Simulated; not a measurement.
# Li₂Si at 600 K: what is left of the bands

Li₂Si (space group R3̄m) as one snapshot of a short molecular-dynamics run at 600 K. The shading is the changed cell's spectral weight at each wave vector k of the small cell; thin lines are the bands of the unchanged one, joined by number, so that crossings can look like narrow gaps. For this picture levels are drawn 120 meV wide (full width at half height); dark means much weight. Computed with LDA (a plane-wave cutoff of 420 eV and 4 × 4 × 4 k-points). Zero is the Fermi level.

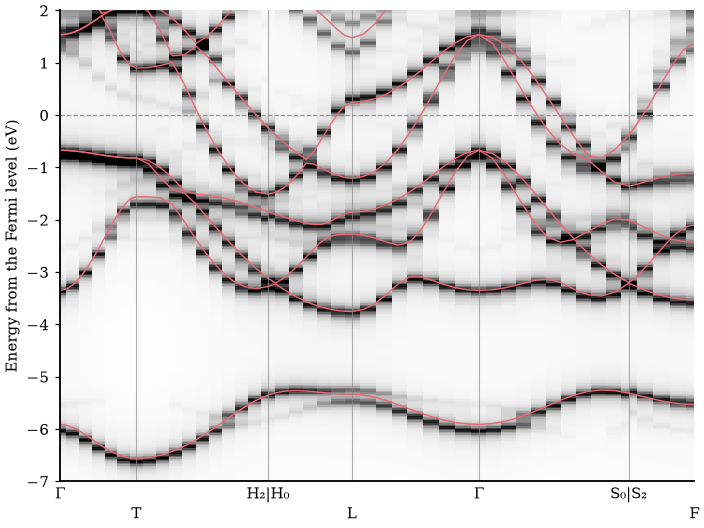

Of the filled weight down to −5.0 eV, 64 % lies in levels that hold at least 0.8 of a state, those at one energy counted together, and 20 % in fragments under 0.5. So the bands are blurred but not washed out by thermal motion. A real crystal averages over many such arrangements, which smooths the split levels into broad bands. The structure is taken as given: this run doesn't tell whether it is the form that the compound takes at room conditions. Spin–orbit coupling is left out.

What the underlying runs cost (LDA, Li2Si, cutoff 420 eV), all on 2 threads of Arm Neoverse V1, shared host:

| run | atoms | k-mesh | dense mesh | wall time |
| --- | --- | --- | --- | --- |
| SCF, states at listed k-points and DOS | 24 | 4×4×4 | – | 2.7 min |
| SCF, bands and DOS | 6 | 12×12×12 | 16×16×16 | 31 s |
